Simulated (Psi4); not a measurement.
# C2H6S (dimethyl sulfide) at B3LYP/6-31G(d) (Cartesian functions)

Aim: the vertical singlet–triplet gap of C2H6S (dimethyl sulfide) at B3LYP/6-31G* (Cartesian functions), from 2 runs. 

Program for the calculation: Psi4 1.11.

1 further run of the same task is left out (set aside as unsound or not needed).

**What was measured.**

From NIST CCCBDB, for the gas: dipole moment 1.5 D.

The runs below are set against these values where they give the same quantity.

### Step 1. The molecule

The species is C2H6S (9 atoms), meant as a singlet with charge 0. As SMILES, `CSC`. Geometry: relaxed at PBE0-D4/def2-TZVP.

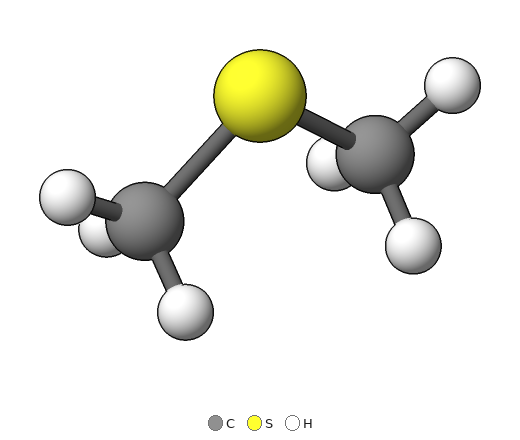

Viewed from a chosen angle; carbon grey, sulfur yellow, hydrogen white.

### Step 2. Energy and gradient at B3LYP/6-31G(d) (Cartesian functions)

The input, c2h6s.xyz:

```xyz
9
C2H6S
C     -0.474900     1.046900    -0.732500
S      0.826500    -0.185400    -0.836000
C      0.522600    -1.063400     0.700100
H     -1.461300     0.579200    -0.706700
H     -0.404700     1.666000    -1.627400
H     -0.347400     1.684100     0.145100
H     -0.474300    -1.508800     0.710500
H      1.262800    -1.861300     0.767400
H      0.639300    -0.403800     1.562500
```

The input, c2h6s_ase.py:

```python
import numpy as np
from ase.calculators.psi4 import Psi4
from ase.io import read

mol = read('c2h6s.xyz')
calc = Psi4(atoms=mol, method='b3lyp', basis='6-31G*', memory='1600MB', num_threads=1, charge=0, multiplicity=1, label='c2h6s')
calc.psi4.set_options({'puream': False, 'e_convergence': 1e-09, 'd_convergence': 1e-08, 'scf_type': 'pk', 'dft_radial_points': 99, 'dft_spherical_points': 590})
mol.calc = calc

forces = mol.get_forces()
print(f'energy: {mol.get_potential_energy():.6f} eV')
print('forces / eV A^-1')
print(np.round(forces, 5))
```

Started as:

```
$ python c2h6s_ase.py
```

c2h6s.dat:

```text
[...]
  Running in c1 symmetry.
[...]
  Nuclear repulsion =  111.397065897572247
[...]
  Multiplicity = 1
[...]
  Nalpha       = 17
  Nbeta        = 17
[...]
    Number of basis functions: 61
[...]
   @RKS iter   1:  -477.77663687524097   -2.42055e-01   1.10342e-02 ADIIS/DIIS
[...]
   @RKS iter  11:  -478.01306098574497   -1.70530e-13   7.53174e-10 DIIS
[...]
    Orbital Energies [Eh]
    ---------------------
    Doubly Occupied:
       1A    -88.865324     2A    -10.205730     3A    -10.205721
       4A     -7.927238     5A     -5.892589     6A     -5.888688
       7A     -5.881485     8A     -0.799949     9A     -0.706182
      10A     -0.595377    11A     -0.442537    12A     -0.440458
      13A     -0.425929    14A     -0.408601    15A     -0.364109
      16A     -0.310585    17A     -0.215708
[...]
  @RKS Final Energy:  -478.01306098574497
   => Energetics <=
    Nuclear Repulsion Energy =            111.3970658975722472
    One-Electron Energy =                -877.3280851301283292
    Two-Electron Energy =                 319.2175884498442429
    DFT Exchange-Correlation Energy =     -31.2996302030331108
    Empirical Dispersion Energy =           0.0000000000000000
    VV10 Nonlocal Energy =                  0.0000000000000000
    Total Energy =                       -478.0130609857449713
[...]
 Multipole Moments:
 ------------------------------------------------------------------------------------
     Multipole            Electronic (a.u.)      Nuclear  (a.u.)        Total (a.u.)
 ------------------------------------------------------------------------------------
 L = 1.  Multiply by 2.5417464519 to convert [e a0] to [Debye]
 Dipole X            :          2.6402306           -3.1025308           -0.4623003
 Dipole Y            :         -0.5826926            0.6846892            0.1019966
 Dipole Z            :         -2.6967120            3.1688697            0.4721577
 Magnitude           :                                                    0.6686238
[...]
  -Total Gradient:
     Atom            X                  Y                   Z
    ------   -----------------  -----------------  -----------------
       1        0.005336436870    -0.005518548853     0.000156493645
       2       -0.010760265066     0.002366460750     0.010988326583
       3        0.000737769963     0.004163010617    -0.006411586827
       4        0.002501508573    -0.000000515544    -0.000190468358
       5        0.000554022718    -0.001648837322     0.001411012945
       6        0.000666818857    -0.001806925867    -0.001576246376
       7        0.001938174191     0.001258533599    -0.001041788324
       8       -0.001057276653     0.001754222107    -0.000897808224
       9        0.000077342094    -0.000566192463    -0.002432352478
[...]
```

Standard output:

```text
energy: -13007.397927 eV
forces / eV A^-1
[[-2.7441e-01  2.8378e-01 -8.0500e-03]
 [ 5.5332e-01 -1.2169e-01 -5.6504e-01]
 [-3.7940e-02 -2.1407e-01  3.2970e-01]
 [-1.2863e-01  3.0000e-05  9.7900e-03]
 [-2.8490e-02  8.4790e-02 -7.2560e-02]
 [-3.4290e-02  9.2920e-02  8.1050e-02]
 [-9.9660e-02 -6.4720e-02  5.3570e-02]
 [ 5.4370e-02 -9.0210e-02  4.6170e-02]
 [-3.9800e-03  2.9110e-02  1.2508e-01]]
```

Wall time 15 s (1 thread of Intel Xeon Platinum 8488C (Sapphire Rapids), shared host); peak memory 1.1 GiB.

### Step 3. The triplet, same level

The input, calc.dat:

```
memory 1600 MB

molecule {
  0 3
  C
  S 1 r2
  C 2 r3 1 a3
  H 1 r4 2 a4 3 d4
  H 1 r5 4 a5 2 d5
  H 1 r6 5 a6 4 d6
  H 3 r7 2 a7 1 d7
  H 3 r8 7 a8 2 d8
  H 3 r9 8 a9 7 d9

  r2 = 1.795249
  r3 = 1.795228
  a3 = 99.41978
  r4 = 1.091968
  a4 = 111.23488
  d4 = -61.27834
  r5 = 1.09044
  a5 = 108.70634
  d5 = 117.81037
  r6 = 1.091999
  a6 = 108.70764
  d6 = -119.31711
  r7 = 1.091924
  a7 = 111.23508
  d7 = 61.29429
  r8 = 1.090445
  a8 = 108.70367
  d8 = -117.81096
  r9 = 1.091982
  a9 = 108.70535
  d9 = 119.31639
  symmetry c1
}

set globals {
  reference uks
  puream false
  e_convergence 1e-09
  d_convergence 1e-08
  scf_type pk
  dft_radial_points 99
  dft_spherical_points 590
  maxiter 200
}

E, wfn = gradient('b3lyp/6-31G*', return_wfn=True)
oeprop(wfn, 'MAYER_INDICES', 'MULLIKEN_CHARGES', 'QUADRUPOLE', title='B3LYP')
```

Started as:

```
$ psi4 calc.dat calc.out -n 1
```

calc.out:

```text
[...]
  Running in c1 symmetry.
[...]
  Nuclear repulsion =  111.397048182092632
[...]
  Multiplicity = 3
[...]
  Nalpha       = 18
  Nbeta        = 16
[...]
    Number of basis functions: 61
[...]
   @UKS iter   1:  -477.53524035245857   -6.59445e-04   1.21314e-02 DIIS/ADIIS
[...]
   @UKS iter  12:  -477.81594474333815   -9.09495e-13   1.80196e-09 DIIS
[...]
   @S^2 Observed:                2.003118007E+00
[...]
  @UKS Final Energy:  -477.81594474333815
   => Energetics <=
    Nuclear Repulsion Energy =            111.3970481820926324
    One-Electron Energy =                -876.4824004854679060
    Two-Electron Energy =                 318.5656055665791087
    DFT Exchange-Correlation Energy =     -31.2961980065419496
    Empirical Dispersion Energy =           0.0000000000000000
    VV10 Nonlocal Energy =                  0.0000000000000000
    Total Energy =                       -477.8159447433381501
[...]
  -Total Gradient:
     Atom            X                  Y                   Z
    ------   -----------------  -----------------  -----------------
       1        0.000013462873     0.016868308510     0.044426436141
       2       -0.000001432159    -0.088079600992    -0.074676854881
       3        0.000031839922     0.046571980811     0.009346672125
       4       -0.004127677610     0.006130204447     0.007411781005
       5        0.000002103864     0.000060166705    -0.004374345760
       6        0.004112221520     0.006118809495     0.007403182878
       7       -0.004150579828     0.008322940547     0.004847418704
       8        0.000001818870    -0.004309870413     0.000776888607
       9        0.004118243634     0.008311556062     0.004834152708
[...]
 Multipole Moments:
 ------------------------------------------------------------------------------------
     Multipole            Electronic (a.u.)      Nuclear  (a.u.)        Total (a.u.)
 ------------------------------------------------------------------------------------
 L = 1.  Multiply by 2.5417464519 to convert [e a0] to [Debye]
 Dipole X            :          0.0000290            0.0000137            0.0000426
 Dipole Y            :          2.8849649           -3.4228800           -0.5379151
 Dipole Z            :          2.4458214           -2.9017455           -0.4559241
 Magnitude           :                                                    0.7051379
 L = 2.  Multiply by 1.3450342976 to convert [e a0^2] to [Debye ang]
 Quadrupole XX       :        -31.1475882           11.3812930          -19.7662953
 Quadrupole XY       :         -0.0006022            0.0004399           -0.0001623
[...]
```

Wall time 22 s (1 thread of Intel Xeon Platinum 8488C (Sapphire Rapids), shared host); peak memory 1 GiB.

### Step 4. Outcome

Level: B3LYP/6-31G* (Cartesian functions).

```
                                        quantity          value
                           singlet: total energy  -478.01306 Eh
                          singlet: dipole moment         1.70 D
                            singlet: HOMO energy       -5.87 eV
                            singlet: LUMO energy        1.35 eV
                          singlet: HOMO–LUMO gap        7.22 eV
               singlet: largest force on an atom     0.800 eV/Å
                           triplet: total energy  -477.81594 Eh
                          triplet: dipole moment         1.79 D
     triplet: HOMO energy (highest over α and β)       -0.80 eV
                                   triplet: ⟨S²⟩          2.003
               triplet: largest force on an atom     5.938 eV/Å
vertical energy of the triplet above the singlet       5.364 eV
```

In words: At this shape the triplet lies 5.36 eV (518 kJ/mol) above the singlet. The largest force (singlet) is 0.80 eV/Å: the shape isn't a stationary point for this species at this level. At B3LYP/6-31G*: Experiment gives 1.50 D for the dipole moment (NIST CCCBDB), so the computed value is 0.20 D (13 %) too high.
